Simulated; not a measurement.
**GaAsH3+ (singlet): inputs that go wrong**

3 inputs are run for GaAsH3+ (singlet) as typed; the log has to tell whether the result can be used and what must change.

Method: the settings change from run to run; program: unnamed code, Gaussian basis.

28 further runs of the same task are left out: 14 that didn't finish, 14 set aside as unsound or not needed.

**1. The geometry**

The geometry is a PBE0/def2-TZVP stationary point (not a proven minimum) of the parent state, kept for this charge and spin. No spin-orbit coupling is included. The filled d shell of Ga, As may be among the frozen orbitals whatever the setting's name suggests; the logs give the count.

5 atoms, charge 1, spin multiplicity 1.

Atoms are counted from 1 here; the program's logs count them from 0.

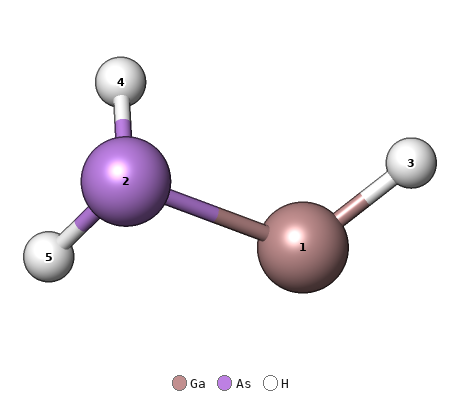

The structure; gallium pink, arsenic purple, hydrogen white; atoms are numbered from 1 in the order of the file.

**2. Try 1**

Input file in.yaml:

```yaml
crystal:
  periodic: [false, false, false]
  atoms:
    - {symbol: Ga, position_ang: [-0.019922, 0.053079, 1.276503]}
    - {symbol: As, position_ang: [0.043743, -0.037708, -1.181813]}
    - {symbol: H, position_ang: [0.059295, -1.346619, 2.057531]}
    - {symbol: H, position_ang: [-1.267104, -0.818597, -1.161064]}
    - {symbol: H, position_ang: [-0.665593, 1.296400, -1.351122]}
basis:
  gaussian: {orbitals: def2-SVP}
total_charge: 1
correlation: {active_space: {ras: {orbitals: [5, 0, 46], electrons: 11, max_holes: 2, max_particles: 2}, fixed_orbitals: true}}
```

Command:

```bash
dft run in.yaml --threads 1 --pin off --events-out ev --progress --plain --max-ram 2393MiB
```

Output:

```text
Functional definition: HF
  name "HF"
  cite "Fock, Z. Phys. 61, 126 (1930) doi:10.1007/BF01340294"
  parent pbe
  exchange = exact_x
  correlation = 0
792 factors; integrals over basis functions are off by at most 1.1e-3 eV
mean field evaluation 1: about -113153.6691 eV, gradient 1.7e1 eV
mean field evaluation 2: about -113153.6791 eV, gradient 1.7e1 eV
mean field evaluation 4: about -113155.2016 eV, gradient 2.4e0 eV
mean field evaluation 8: about -113155.2438 eV, gradient 1.5e-1 eV
mean field -113155.24414443 eV, -4158.3785229285 hartree, gradient 1.8e-6 eV, S^2 0.000000; 0 other end points of the search recorded, 0 dependent functions left out
reference -113155.24414443 eV, -4158.3785229285 hartree; 33, 33 occupied and 46, 46 virtual orbitals, 792 factors
Error: 11 electrons in 51 orbitals form no window around the highest filled level of the reference
```

Wall time 2.7 s (1 thread of Intel Xeon at 2.50GHz, shared host).

What is wrong: The run stopped with an error. The electron count of the restricted space is wrong. Fix: count the correlated electrons again.

**3. Try 2**

Input file in.yaml:

```yaml
crystal:
  periodic: [false, false, false]
  atoms:
    - {symbol: Ga, position_ang: [-0.019922, 0.053079, 1.276503]}
    - {symbol: As, position_ang: [0.043743, -0.037708, -1.181813]}
    - {symbol: H, position_ang: [0.059295, -1.346619, 2.057531]}
    - {symbol: H, position_ang: [-1.267104, -0.818597, -1.161064]}
    - {symbol: H, position_ang: [-0.665593, 1.296400, -1.351122]}
basis:
  gaussian: {orbitals: cc-pVDZ}
total_charge: 1
magnetization: {spin_polarized: false}
hamiltonian: {xc: {name: r2SCAN}}
correlation: {method: dmrg, electrons: outside_noble_gas}
scf: {lower_state_search: off}
```

Same command.

Output:

```text
Error: YAML parse error: error: line 14 column 23: unknown variant `dmrg`, expected one of mp2, rpa, ccsd, ccsd_t, bccd, bccd_t, ccsdt, ccsdt_q, ccsdt_q_b, ccsdtq, fci, sc_nevpt2, fic_nevpt4_sd, fic_mrcisd_q, fic_mrcisd_q_relaxed
  --> <input>:14:23
   |
12 | magnetization: {spin_polarized: false}
13 | hamiltonian: {xc: {name: r2SCAN}}
14 | correlation: {method: dmrg, electrons: outside_noble_gas}
   |                       ^ unknown variant `dmrg`, expected one of mp2, rpa, ccsd, ccsd_t, bccd, bccd_t, ccsdt, ccsdt_q, ccsdt_q_b, ccsdtq, fci, sc_nevpt2, fic_nevpt4_sd, fic_mrcisd_q, fic_mrcisd_q_relaxed
15 | scf: {lower_state_search: off}
   |
```

It took 0.03 s on 1 thread of Intel Xeon at 2.50GHz, shared host.

What is wrong: The run was refused. The method's name isn't one that the program knows. Cure: name one from the list in the message.

**4. Try 3**

Input file in.yaml:

```yaml
crystal:
  periodic: [false, false, false]
  atoms:
    - {symbol: Ga, position_ang: [-0.019922, 0.053079, 1.276503]}
    - {symbol: As, position_ang: [0.043743, -0.037708, -1.181813]}
    - {symbol: H, position_ang: [0.059295, -1.346619, 2.057531]}
    - {symbol: H, position_ang: [-1.267104, -0.818597, -1.161064]}
    - {symbol: H, position_ang: [-0.665593, 1.296400, -1.351122]}
basis:
  gaussian: {orbitals: def2-mTZVP, fitting: {mean_field: def2-universal-jkfit}, point_charges: [{charge: -1.00, position_ang: [3.739, 0.358, -0.816]}]}
total_charge: 1
correlation: {method: fic_mrcisd_q, electrons: valence, active_space: {window: {electrons: 2, orbitals: 2}, states: [{multiplicity: 1, weights: [1, 1]}], root: 2}}
accuracy: high
scf: {lower_state_search: off}
```

Same command.

Output:

```text
Error: the active space averages no state 2, counted from zero
```

Wall time 0.03 s (1 thread of Intel Xeon at 2.50GHz, shared host).

**Diagnosis.** The run was refused. The root asked for lies beyond the states averaged. Fix: average more states or name a lower root.

**5. Summary**

```tsv
try	level	ended	cause	time
1	CISD/def2-SVP	stopped by an error	the electron count of the restricted space is wrong	2.7 s
2	'dmrg'/cc-pVDZ	refused	the method's name isn't one that the program knows	0.03 s
3	MRCISD+Q(2,2)/def2-mTZVP	refused	the root asked for lies beyond the states averaged	0.03 s
```

1 stopped by an error, 2 refused.
